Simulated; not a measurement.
## Ti2O: 7 runs along one coordinate

System: Ti2O (3 atoms in the cell).
Method: Kohn-Sham DFT of a periodic cell, BLYP, SPMS NC, no spin polarisation.

The 7 runs differ only in the geometry, by an even scaling of the cell at fixed fractional positions. The structure derives from an entry of the Crystallography Open Database.

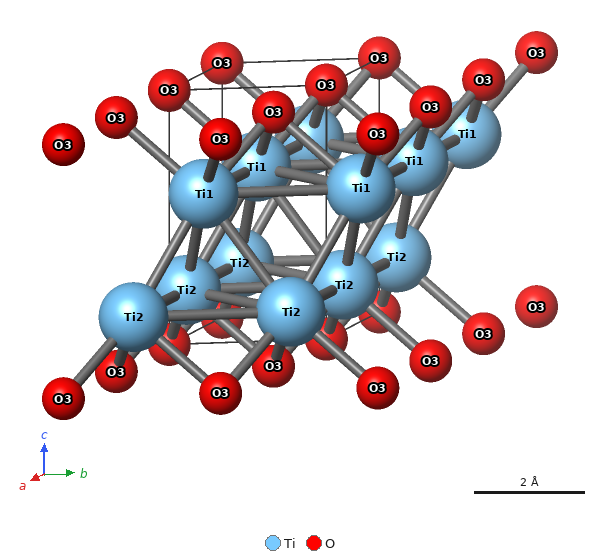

Figure 1. The structure of run 4 (ball-and-stick view of the cell of the calculation, repeated 3 × 2 × 1, seen slightly off an axis; atoms are numbered from 1 in the order of the input).

## Input of run 4
```yaml
crystal:
  lattice:
    - [2.9194, 0.0, 0.0]
    - [-1.4597, 2.5282745638, 0.0]
    - [0.0, 0.0, 4.713]
  atoms:
    - { symbol: Ti, position: [0.3333333333, 0.6666666667, 0.72126] }
    - { symbol: Ti, position: [0.6666666667, 0.3333333333, 0.27874] }
    - { symbol: O, position: [0.0, 0.0, 0.0] }
hamiltonian:
  xc: blyp
  pseudopotentials: { kind: nc, source: spms }
kpoints:
  mp_grid: { grid: [10, 10, 6] }
scf:
  occupations: { method: tetrahedron }
output:
  forces: true
  stress: true
```

Command:
```bash
dft run input.yaml --threads 2 --pin off --max-ram 5120MiB --backend cpu --events-out ev --progress --plain --runs-dir out
```

Run 3 differs from it as follows:
```diff
-    - [2.9194, 0.0, 0.0]
-    - [-1.4597, 2.5282745638, 0.0]
-    - [0.0, 0.0, 4.713]
+    - [2.899806121, 0.0, 0.0]
+    - [-1.4499030605, 2.5113057669, 0.0]
+    - [0.0, 0.0, 4.6813681744]
```

## Results, with one run withheld

| run | volume per atom (Å³) | free energy per atom, from the lowest run given (meV) | pressure (GPa) |
| --- | --- | --- | --- |
| 1 | 10.900 | 162.94 | 35.04 |
| 2 | 11.132 | 116.79 | 28.81 |
| 3 | 11.364 | ? | ? |
| 4 | 11.596 | 49.48 | 18.05 |
| 5 | 11.828 | 26.77 | 13.40 |
| 6 | 12.059 | 10.48 | 9.19 |
| 7 | 12.291 | 0.00 | 5.36 |

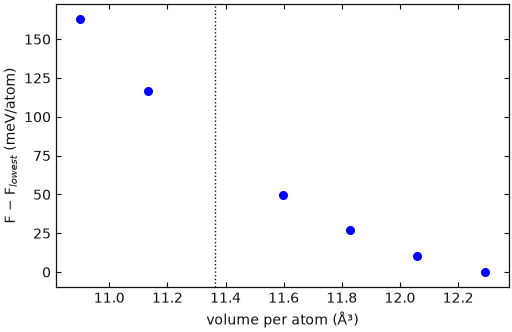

Figure 2. Free energy per atom of the runs given; the dotted line marks run 3.

What should run 3 give?

A cubic polynomial in V^(−2/3) (the Birch–Murnaghan form), fitted to the 6 runs given, misses them by at most 0.02 meV per atom. With x = V^(−2/3) − 0.19496 Å⁻², it reads F = 47.173 + 9826 x + 4.5574e+05 x² + 1.811e+05 x³ (meV per atom). At run 3 it gives 79.25 meV per atom, and the run itself gives 79.24. The slope of the fit gives a pressure −dF/dV of 23.16 GPa there, and the run prints 23.16 GPa. The fit has no minimum inside this range.

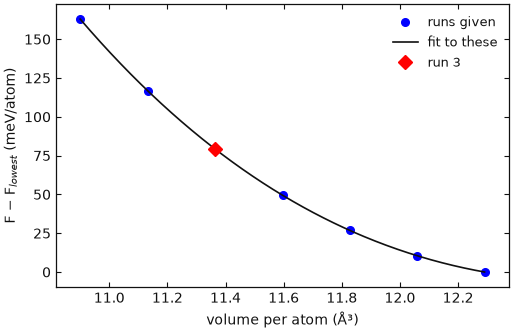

Figure 3. The fit and the withheld run.

## Output, shortened to warnings, some set-up lines, iterations and results (run 3)
```
Warning: output.forces, output.stress, relax.cell or npt_langevin: where a Kohn–Sham band that disperses or a degenerate level is filled in part under the method tetrahedron, the forces or the stress that this run publishes need not agree with its energy (scf.occupations.method in the input reference, under Limitations); prefer a smearing scheme for the forces or the stress
Basis set: ecut = 1034.032677347544 eV, 2587 PW (Γ), exchange–correlation on 64×64×100 points (8 copies of the dense FFT grid, shifted against one another)
Symmetry: 12 space group operations
k-points: 72 of 600
Initial density: superposition of atomic densities (chi_scale 0.1, normalization cell, long waves kept (reshape's long-wave potential 0.12 eV rms))
[...]
SCF iter   1: F=—  HF=-3645.380552 eV  |F-HF|=—  |Δ(HF+E_count)|=         —  Δρ=1.83e-1  dr2=2.37e1  ethr=3.10e-3  ⟨swp⟩=5.9  Hψ=6253  notcnv=0
SCF iter   2: F=—  HF=-3642.387252 eV  |F-HF|=—  |Δ(HF+E_count)|=    2.99e0  Δρ=8.04e-2  dr2=4.21e0  ethr=3.10e-3  ⟨swp⟩=3.1  Hψ=3062  notcnv=0
SCF iter   3: F=—  HF=-3641.031999 eV  |F-HF|=—  |Δ(HF+E_count)|=    1.36e0  Δρ=3.59e-2  dr2=2.04e-1  ethr=3.10e-3  ⟨swp⟩=3.3  Hψ=3247  notcnv=0  defer=1
SCF iter   4: F=—  HF=-3640.980039 eV  |F-HF|=—  |Δ(HF+E_count)|=   5.20e-2  Δρ=1.48e-2  dr2=4.05e-2  ethr=6.78e-4  ⟨swp⟩=3.3  Hψ=3253  notcnv=0  defer=1
SCF iter   5: F=—  HF=-3640.975588 eV  |F-HF|=—  |Δ(HF+E_count)|=   4.45e-3  Δρ=4.83e-3  dr2=3.92e-3  ethr=1.35e-4  ⟨swp⟩=2.1  Hψ=2089  notcnv=0  defer=1
SCF iter   6: F=—  HF=-3640.975680 eV  |F-HF|=—  |Δ(HF+E_count)|=   9.23e-5  Δρ=8.95e-4  dr2=1.57e-4  ethr=1.31e-5  ⟨swp⟩=2.4  Hψ=2233  notcnv=0  defer=2
SCF iter   7: F=—  HF=-3640.975684 eV  |F-HF|=—  |Δ(HF+E_count)|=   3.23e-6  Δρ=1.20e-4  dr2=3.38e-6  ethr=5.24e-7  ⟨swp⟩=3.4  Hψ=2940  notcnv=0  defer=1
SCF iter   8: F=—  HF=-3640.975689 eV  |F-HF|=—  |Δ(HF+E_count)|=   5.79e-6  Δρ=2.38e-5  dr2=1.05e-7  ethr=1.13e-8  ⟨swp⟩=3.7  Hψ=2827  notcnv=0  defer=3
SCF iter   9: F=-3640.975690 eV  HF=-3640.975690 eV  |F-HF|=1.45e-10  |Δ(HF+E_count)|=   1.25e-7  Δρ=3.50e-6  dr2=1.79e-9  ethr=3.33e-10  ⟨swp⟩=5.2  Hψ=5172  notcnv=0
SCF 1 converged in 9 iterations: F = -3640.975690 eV  dr2 = 1.79e-9
SCF converged after 9 iterations
Stability not checked: this state was not tested for a lower state beside it, because cold or Methfessel-Paxton smearing, or corrected tetrahedra, fill the levels in a way that the test cannot read (fill_not_monotonic; see scf.lower_state_search)
Free energy (F): -3640.975690 eV
Harris-Foulkes:  -3640.975690 eV  (|F-HF|=1.45e-10)
Internal energy: -3640.975585 eV  (E = F + TS)
E sigma→0 (E₀):  -3640.975690 eV
Entropy (-TS):   -0.000105 eV (-0.035 meV/atom)
Fermi energy:    17.250282 eV
--- Per-component energies (eV) ---
  E_band       = -205.716308
  E_kinetic    = 1509.060565
  E_local      = -1969.245857  (includes V_loc(G=0)·N_el)
  E_nonlocal   = -369.234415
  E_hartree    = 634.750556
  E_xc         = -578.704968
  E_vxc        = -645.796737  (∫ρ·V_xc dr)
  E_ewald      = -2867.601466
  E_smearing   = -0.000105  (= −TS)
  E_closure    = 0.000000  (closes the sum)
  Σ components = -3640.975690   (vs F -3640.975690, Δ=0.00e0)
--- Forces (eV/Å), atoms counted from 1 ---
  atom   1  Ti     0.00000000    -0.00000000     0.70909318
  atom   2  Ti     0.00000000     0.00000000    -0.70909318
  atom   3  O     -0.00000000    -0.00000000     0.00000000
  max |Σ_I F_I| component: 1.11e-16 eV/Å
--- Stress (GPa, compression-positive) ---
       21.088466       0.000000       0.000000
        0.000000      21.088466      -0.000000
        0.000000       0.000000      27.315444
  P = ⅓ Tr σ = 23.1641 GPa (231.641 kbar)
```

Warnings of the run: forces and stress from tetrahedron occupations may miss the slope of the energy. Points of doubt noted for this run: forces on files of another functional.

Cost: 7 timed runs behind this (BLYP single point; inputs of 3 atoms) took 4.8 to 5.7 s of wall time each (median 5.2 s), on 2 threads of Arm Neoverse V1. The hosts were shared, so the times are rough. The program was a development build.
